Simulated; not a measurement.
# ZnO: a line through a two-coordinate scan, part 2 of 2

Aim: follow the energy of ZnO (P6_3mc, No. 186; 4 atoms in the cell) along one coordinate, equal normal strain along x, y and z, with the other held at amplitude of mode 4 (91 cm⁻¹) = −0.171 Å.

DFT PBE, scalar-relativistic, plane waves, PAW. Earlier steps stand in the parts before.

### Step 8. Point (−0.171 Å, 0.83 %)

The input, input.yaml:

```yaml
crystal:
  lattice:
    - [3.3063032125, 0.0, 0.0]
    - [-1.6531516063, 2.8633425747, 0.0]
    - [0.0, 0.0, 5.3368027755]
  atoms:
    - { symbol: Zn, position: [0.2812761568, 0.6666666667, 0.0014808809] }
    - { symbol: Zn, position: [0.7187238432, 0.3333333333, 0.5014808809] }
    - { symbol: O, position: [0.375118675, 0.6666666667, 0.3806191191] }
    - { symbol: O, position: [0.624881325, 0.3333333333, 0.8806191191] }
basis:
  ecutwfc: 520.0
kpoints:
  mp_grid: { grid: [9, 9, 6] }
hamiltonian:
  xc: pbe
scf:
  occupations: { method: gaussian, width: 0.05 }
output:
  forces: true
  stress: true
  eigenvalues: true
```

Started as:

```bash
$ dft run input.yaml --threads 1 --pin off --max-ram 2048MiB --backend cpu --events-out ev --progress --plain --runs-dir out
```

The log of the run, cut to the lines that bear on the results:

```text
[...]
SCF converged after 7 iterations
Free energy (F): -7773.627150 eV
[...]
E sigma→0 (E₀):  -7773.627150 eV
Fermi energy:    6.689075 eV
[...]
--- Forces (eV/Å), atoms counted from 1 ---
  atom   1  Zn     0.34290023     0.03397923     0.08066921
  atom   2  Zn    -0.34290023    -0.03397923     0.08066921
  atom   3  O     -0.11543449     0.03295044    -0.08067997
  atom   4  O      0.11543449    -0.03295044    -0.08067997
[...]
--- Stress (GPa, compression-positive) ---
       -3.782387       0.171907       0.000000
        0.171907      -3.211947       0.000000
        0.000000       0.000000      -3.881819
  P = ⅓ Tr σ = -3.6254 GPa (-36.254 kbar)
--- Band table (eV; the first three rows and the last of 164) ---
  k-point 0: bands = ["-11.2367", "-10.5932", "0.7976", "0.8677", "0.9775", "1.0494", "1.1719", "1.1734", "1.8376", "1.9580", "1.9945", "2.0873", "2.3757", "5.5696", "5.7383", "6.2882", "6.3003", "6.3430", "7.0352", "11.3811", "14.1830", "18.4220"]
[...]
```

Run time: 11 s. Hardware: 1 thread of Intel Xeon 6975P-C (Granite Rapids), shared host; peak memory 0.56 GiB.

On the map this point reads 86 meV.

### Step 9. The run at (−0.171 Å, 1.67 %)

input.yaml, as its differences from that of step 8:

```diff
@@ -2,5 +2,5 @@
   lattice:
-    - [3.3063032125, 0.0, 0.0]
-    - [-1.6531516063, 2.8633425747, 0.0]
-    - [0.0, 0.0, 5.3368027755]
+    - [3.3338475416, 0.0, 0.0]
+    - [-1.6669237708, 2.8871966634, 0.0]
+    - [0.0, 0.0, 5.3812628998]
   atoms:
```

Started as:

```bash
$ dft run input.yaml --threads 1 --pin off --max-ram 2048MiB --backend cpu --events-out ev --progress --plain --runs-dir out
```

The log of the run, cut to the lines that bear on the results:

```text
[...]
SCF converged after 7 iterations
Free energy (F): -7773.587508 eV
[...]
E sigma→0 (E₀):  -7773.587508 eV
Fermi energy:    6.325975 eV
[...]
--- Forces (eV/Å), atoms counted from 1 ---
  atom   1  Zn     0.33579357     0.03270363     0.06628378
  atom   2  Zn    -0.33579357    -0.03270363     0.06628378
  atom   3  O     -0.14975686     0.03104498    -0.06629320
  atom   4  O      0.14975686    -0.03104498    -0.06629320
[...]
--- Stress (GPa, compression-positive) ---
       -6.531157      -0.018033       0.000000
       -0.018033      -5.941331       0.000000
        0.000000       0.000000      -6.389197
  P = ⅓ Tr σ = -6.2872 GPa (-62.872 kbar)
--- Band table (eV; the first three rows and the last of 164) ---
  k-point 0: bands = ["-11.4017", "-10.7930", "0.5568", "0.6197", "0.7276", "0.7937", "0.9085", "0.9833", "1.5254", "1.6409", "1.6726", "1.7604", "2.0555", "5.2551", "5.4167", "5.9528", "5.9608", "5.9981", "6.6539", "10.9426", "13.7545", "17.9576"]
[...]
```

Run time: 12 s. Hardware: 1 thread of Intel Xeon 6975P-C (Granite Rapids), shared host; peak memory 0.58 GiB.

Energy on the map's scale: 125 meV.

### Step 10. Changing settings: accuracy medium

input.yaml, as its differences from that of step 9:

```diff
@@ -20,3 +20,4 @@
   forces: true
+  eigenvalues: true
   stress: true
-  eigenvalues: true
+accuracy: medium
```

Started as:

```bash
$ dft run input.yaml --threads 1 --pin off --max-ram 2048MiB --backend cpu --events-out ev --progress --plain --runs-dir out
```

The log of the run, cut to the lines that bear on the results:

```text
Warning: RAYON_NUM_THREADS=1 ignored (pool sized by the plan → 1); use --threads N
[...]
[... 4 set-up lines as earlier in the session ...]
[...]
Crystal: 4 atoms, lattice volume = 51.797 Å³
Basis set: ecut = 520 eV, 1389 PW (Γ), exchange–correlation on 50×50×90 points (8 copies of the dense FFT grid, shifted against one another)
Bands: 22, of which v1, the nominal top of the filled ones, is band 18 counted from 1 (17 counted from 0)
[... 2 set-up lines as earlier in the session ...]
k-points: 164 of 486 (time reversal used)
[...]
SCF converged after 7 iterations
Free energy (F): -7773.587508 eV
[...]
E sigma→0 (E₀):  -7773.587508 eV
Fermi energy:    6.325975 eV
[...]
--- Forces (eV/Å), atoms counted from 1 ---
  atom   1  Zn     0.33579357     0.03270363     0.06628378
  atom   2  Zn    -0.33579357    -0.03270363     0.06628378
  atom   3  O     -0.14975686     0.03104498    -0.06629320
  atom   4  O      0.14975686    -0.03104498    -0.06629320
[...]
--- Stress (GPa, compression-positive) ---
       -6.531157      -0.018033       0.000000
       -0.018033      -5.941331       0.000000
        0.000000       0.000000      -6.389197
  P = ⅓ Tr σ = -6.2872 GPa (-62.872 kbar)
--- Band table (eV; the first three rows and the last of 164) ---
  k-point 0: bands = ["-11.4017", "-10.7930", "0.5568", "0.6197", "0.7276", "0.7937", "0.9085", "0.9833", "1.5254", "1.6409", "1.6726", "1.7604", "2.0555", "5.2551", "5.4167", "5.9528", "5.9608", "5.9981", "6.6539", "10.9426", "13.7545", "17.9576"]
[...]
```

It took 12 s on 1 thread of Intel Xeon 6975P-C (Granite Rapids), shared host; peak memory 0.58 GiB.

```
    run     ending  energy change  pressure (GPa)  gap (eV)  force (eV/Å)  cycles  time
 step 9  converged              0            -6.3      0.66          0.34       7  12 s
variant  converged   0.0 meV/atom            -6.3      0.66          0.34       7  12 s
```

The changed keys (accuracy) make no visible difference here (energy 0.0 meV/atom).

### Step 11. Point (−0.171 Å, 2.50 %)

input.yaml, as its differences from that of step 9:

```diff
@@ -2,5 +2,5 @@
   lattice:
-    - [3.3338475416, 0.0, 0.0]
-    - [-1.6669237708, 2.8871966634, 0.0]
-    - [0.0, 0.0, 5.3812628998]
+    - [3.361063962, 0.0, 0.0]
+    - [-1.680531981, 2.9107667748, 0.0]
+    - [0.0, 0.0, 5.4251937369]
   atoms:
@@ -22 +22,5 @@
   eigenvalues: true
+  write_density: true
+  write_potential: true
+  elf: true
+  volumetric_format: npy
```

Started as:

```bash
$ dft run input.yaml --threads 1 --pin off --max-ram 2048MiB --backend cpu --events-out ev --progress --plain --runs-dir out
```

The log of the run, cut to the lines that bear on the results:

```text
[...]
SCF converged after 6 iterations
Free energy (F): -7773.527846 eV
[...]
E sigma→0 (E₀):  -7773.527846 eV
Fermi energy:    5.980578 eV
[...]
--- Forces (eV/Å), atoms counted from 1 ---
  atom   1  Zn     0.32867385     0.03149208     0.05321235
  atom   2  Zn    -0.32867385    -0.03149208     0.05321235
  atom   3  O     -0.18094749     0.02926080    -0.05322493
  atom   4  O      0.18094749    -0.02926080    -0.05322493
[...]
--- Stress (GPa, compression-positive) ---
       -8.926609      -0.186621       0.000000
       -0.186621      -8.321496       0.000000
        0.000000       0.000000      -8.571061
  P = ⅓ Tr σ = -8.6064 GPa (-86.064 kbar)
--- Band table (eV; the first three rows and the last of 164) ---
  k-point 0: bands = ["-11.5603", "-10.9843", "0.3219", "0.3784", "0.4826", "0.5450", "0.6525", "0.7979", "1.2241", "1.3353", "1.3620", "1.4452", "1.7529", "4.9563", "5.1114", "5.6339", "5.6376", "5.6712", "6.2900", "10.5220", "13.3444", "17.5117"]
[...]
```

Wall time 14 s (1 thread of Intel Xeon 6975P-C (Granite Rapids), shared host); peak memory 0.57 GiB.

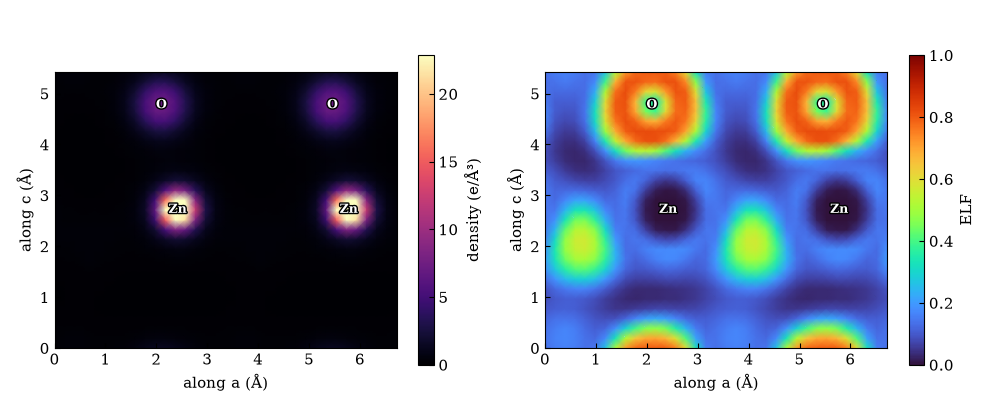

Density (left) and ELF (right) in a lattice plane of the grid's cell (edges 3.36 and 5.43 Å, at 0.333 of the third edge), which holds Zn and O. Only atoms in the plane are labelled; the density scale stops at 22.86 e/Å³. Both are smooth fields of the valence electrons: close to the nuclei they are not physical.

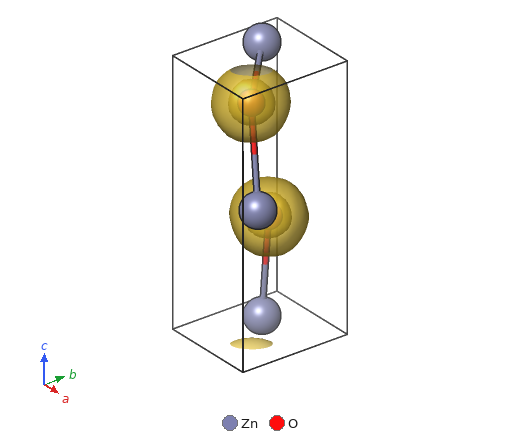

Surface of ELF = 0.77, drawn in one cell.

Outside the cores ELF peaks at 0.83 in the shell around O, 0.7 Å from O.

That is 185 meV from the zero.

### Step 12. Results

What follows sums up all 2 parts.

```
equal normal strain along x, y and z (%)  step  energy (meV)  slope (meV per %)  pressure (GPa)  band gap on the k-mesh (eV)  largest force on an atom (eV/Å)
                                   −2.50     3           174                −94            10.8                         0.83                            0.401
                                   −1.67     5           111                −58             6.5                         0.80                            0.388
                                   −0.83     6            76                −25             2.7                         0.76                            0.376
                                    0.00     7            69                  6            −0.7                         0.73                            0.365
                                    0.83     8            86                 34            −3.6                         0.69                            0.354
                                    1.67     9           125                 60            −6.3                         0.66                            0.344
                                    2.50    11           185                 83            −8.6                         0.62                            0.334
```

Energies count from the relaxed high-symmetry cell. Slopes come from the forces (and the stress, where the cell changes), not from differences of energies.

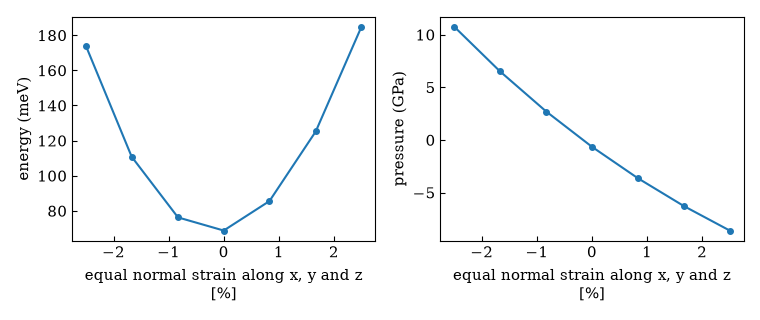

Energy and pressure along the line.

```
                                                                                                               run                                                                                            outcome
step 4, run with xc revpbe, scf.algorithm direct_min, eigensolver.kind davidson, ecutwfc left out (against step 3)  converged; the pressure goes from 10.8 to 14.3 GPa; the gap on the mesh goes from 0.83 to 0.89 eV
                                                                step 10, run with accuracy medium (against step 9)                                                                                       0.0 meV/atom
```

**Reading.** Along the line the energy is lowest at 0.00 %, 69 meV from the zero. Energies and slopes round the minimum, fitted together, put the minimum at −0.170 %, with a curvature of about 36 meV per %². The highest point computed, at 2.50 %, lies 116 meV above the lowest. This is one cut through a surface in two coordinates; the map's lowest point lies off it. A rigid map gives upper bounds: relaxing the other coordinates can only lower a point.

The gaps are Kohn-Sham values of a semilocal functional, not quasiparticle or optical gaps. Such gaps usually fall short of the measured ones.
